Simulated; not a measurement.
# CH₆FSi₂ radical: a spread of methods and bases, part 2 of 2

Gaussian basis; the settings change from run to run. Earlier steps stand in the parts before.

## 9. wB97X-V/def2-mTZVP

Options: charge +1, multiplicity 1.

The input, in.yaml:

```yaml
crystal:
  periodic: [false, false, false]
  atoms:
    - {symbol: F, position_ang: [-2.136382, 0.952423, 0.203439]}
    - {symbol: Si, position_ang: [-0.601433, 1.146406, 0.623104]}
    - {symbol: C, position_ang: [0.290427, -0.470294, 0.448936]}
    - {symbol: Si, position_ang: [0.205739, -1.254740, -1.257950]}
    - {symbol: H, position_ang: [-0.014830, 2.170448, -0.276488]}
    - {symbol: H, position_ang: [-0.589608, 1.631107, 2.025871]}
    - {symbol: H, position_ang: [1.347043, -0.290253, 0.691646]}
    - {symbol: H, position_ang: [-0.091054, -1.178335, 1.191679]}
    - {symbol: H, position_ang: [0.618466, -0.281150, -2.307356]}
    - {symbol: H, position_ang: [1.054734, -2.476812, -1.339979]}
basis:
  gaussian: {orbitals: def2-mTZVP}
total_charge: 1
hamiltonian: {xc: {name: wB97X-V}}
```

Started as:

```sh
$ dft run in.yaml --threads 4 --pin off --events-out ev --progress --plain --max-ram 10444MiB
```

The program printed:

```text
Functional definition: wB97X-V
  name "wB97X-V"
  cite "Mardirossian & Head-Gordon, Phys. Chem. Chem. Phys. 16, 9904 (2014) doi:10.1039/C3CP54374A"
  cite "Becke, J. Chem. Phys. 107, 8554 (1997) doi:10.1063/1.475007"
  cite "Vydrov & Van Voorhis, J. Chem. Phys. 133, 244103 (2010) doi:10.1063/1.3521275"
  parameter omega = 0.3/bohr
  parameter cx = 0.167
  parameter cx1 = 0.603
  parameter cx2 = 1.194
  parameter css0 = 0.556
  parameter css1 = -0.257
  parameter cos0 = 1.219
  parameter cos1 = -1.850
  parameter b = 6.0
  parameter c = 0.01
  exchange = spin_sum(e_x_unif_sr(omega)*poly(b97_u_x, 1 - cx, cx1, cx2)) + cx*exact_x_sr(omega) + exact_x_lr(omega)
  correlation = spin_sum(e_c_pw_same_spin*poly(b97_u_same, css0, css1))
      + integral(e_c_pw_opposite_spin*poly(b97_u_opposite, cos0, cos1)) + vv10(b, c)
1037 factors; their error is unknown
313 factors; integrals over basis functions are off by at most 6.0e-6 eV
mean field evaluation 1: about -19587.1603 eV, gradient 7.3e1 eV
mean field evaluation 2: about -19587.5194 eV, gradient 7.7e1 eV
mean field evaluation 4: about -19596.6211 eV, gradient 3.1e0 eV
mean field evaluation 8: about -19596.6528 eV, gradient 1.1e-1 eV
mean field evaluation 16: about -19596.7276 eV, gradient 2.8e-4 eV
mean field -19596.72760533 eV, -720.1664563567 hartree, gradient 7.8e-5 eV, S^2 0.000000; 0 other end points of the search recorded, 0 dependent functions left out
reference -19596.72760319 eV, -720.1664562781 hartree; 24, 24 occupied and 76, 76 virtual orbitals, 1037 factors
Total energy: -19596.72760319 eV, -720.1664562781 hartree
```

Run time: 3 s. Hardware: 4 threads of Arm Neoverse V2, shared host; peak memory 0.28 GiB.

## 10. revPBE/def2-TZVPP

Set apart from the defaults: charge -1, multiplicity 1, coordinates scaled by 1.12, a point charge of 2.00 e beside it, the search for lower states set to off.

The input, in.yaml:

```yaml
crystal:
  periodic: [false, false, false]
  atoms:
    - {symbol: F, position_ang: [-2.392748, 1.066714, 0.227851]}
    - {symbol: Si, position_ang: [-0.673605, 1.283975, 0.697876]}
    - {symbol: C, position_ang: [0.325278, -0.526730, 0.502808]}
    - {symbol: Si, position_ang: [0.230428, -1.405309, -1.408904]}
    - {symbol: H, position_ang: [-0.016609, 2.430901, -0.309667]}
    - {symbol: H, position_ang: [-0.660361, 1.826840, 2.268975]}
    - {symbol: H, position_ang: [1.508688, -0.325084, 0.774644]}
    - {symbol: H, position_ang: [-0.101981, -1.319735, 1.334680]}
    - {symbol: H, position_ang: [0.692682, -0.314888, -2.584239]}
    - {symbol: H, position_ang: [1.181303, -2.774029, -1.500776]}
basis:
  gaussian: {orbitals: def2-TZVPP, point_charges: [{charge: 2.00, position_ang: [6.079, -0.522, -0.272]}]}
total_charge: -1
hamiltonian: {xc: {name: revPBE}}
scf: {lower_state_search: off}
```

Same command.

The program printed:

```text
Functional definition: revPBE
  name "revPBE"
  cite "Zhang & Yang, Phys. Rev. Lett. 80, 890 (1998) doi:10.1103/PhysRevLett.80.890"
  cite "Perdew, Burke & Ernzerhof, Phys. Rev. Lett. 77, 3865 (1996) doi:10.1103/PhysRevLett.77.3865"
  parameter kappa = 1.245
  parameter beta = 0.06672455060314922
  exchange = pbe_x(kappa = kappa, mu = beta*pi^2/3)
  correlation = pbe_c(beta = beta)
these checks for a lower state are left out or cut short: stability, starts, cluster_reference, orbital_swaps, neighbouring_geometries, increment
1266 factors; their error is unknown
mean field evaluation 1: about -19602.8217 eV, gradient 4.6e1 eV
mean field evaluation 2: about -19559.5677 eV, gradient 1.1e2 eV
mean field evaluation 4: about -19608.5468 eV, gradient 8.2e0 eV
mean field evaluation 8: about -19608.7200 eV, gradient 2.5e-1 eV
mean field evaluation 16: about -19608.6794 eV, gradient 6.3e-4 eV
mean field -19608.67938433 eV, -720.6056761338 hartree, gradient 3.5e-6 eV, S^2 0.000000; 0 other end points of the search recorded, 0 dependent functions left out
reference -19608.67944173 eV, -720.6056782432 hartree; 25, 25 occupied and 205, 205 virtual orbitals, 1266 factors
Total energy: -19608.67944173 eV, -720.6056782432 hartree
Checks for a lower state left out: stability, starts, cluster_reference, orbital_swaps, neighbouring_geometries, increment
```

It took 1.1 s on 4 threads of Arm Neoverse V2, shared host; peak memory 0.26 GiB.

## 11. All runs side by side

| level | charge | multiplicity | geometry | functions | energy (eV) | time |
| --- | --- | --- | --- | --- | --- | --- |
| B97M-V/def2-mTZVP | 0 | 2 | relaxed | 100 | -19603.851 | 34 s |
| B97/cc-pVTZ-DK | 0 | 2 | relaxed | 212 | -19641.860 | 6.5 s |
| r2SCANh/aug-pcseg-2 | 0 | 2 | shaken | 330 | -19606.270 | 14 s |
| RPA/6-31G* | 1 | 1 | relaxed | 80 | -19566.724 | 7 s |
| BHLYP/x2c-TZVPPall | 0 | 2 | relaxed, point charge | 230 | -19644.109 | 13 s |
| RPA/cc-pVTZ | 0 | 2 | shaken | 212 | -19580.100 | 3.4 s |
| B2PLYP/6-31++G** | 0 | 2 | relaxed | 120 | -19596.239 | 7.5 s |
| wB97X-V/def2-mTZVP | 1 | 1 | relaxed | 100 | -19596.728 | 3 s |
| revPBE/def2-TZVPP | -1 | 1 | scaled, point charge | 230 | -19608.679 | 1.1 s |

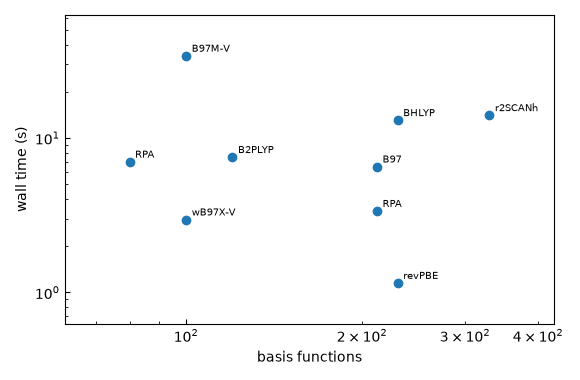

Wall time against the number of basis functions (shared host).

## 12. What came out

This closing draws on all 2 parts.

| quantity | value |
| --- | --- |
| runs | 9 |
| quickest | revPBE/def2-TZVPP, 1.1 s |
| slowest | B97M-V/def2-mTZVP, 34 s |
| spread of total energies, same state and geometry | 45.6 eV |
| dipole, same state and geometry | 1.79 to 1.93 D |

What this shows: B97M-V/def2-mTZVP took 30 times as long as revPBE/def2-TZVPP. The jobs differ in tasks and options as well as level. Total energies at one charge and spin differ by 46 eV between levels, so only differences within one level mean anything. Some of these runs are scalar-relativistic and others not, which shifts the totals of all-electron atoms past neon by eV; core potentials, where a basis has them, take the core out of the total altogether. At the PBE0-D4/def2-TZVP geometry and in the same state, runs without warnings or point charges leave forces up to 1.10 eV/Å (B2PLYP/6-31++G**), against 2.1 eV/Å where the atoms were moved.
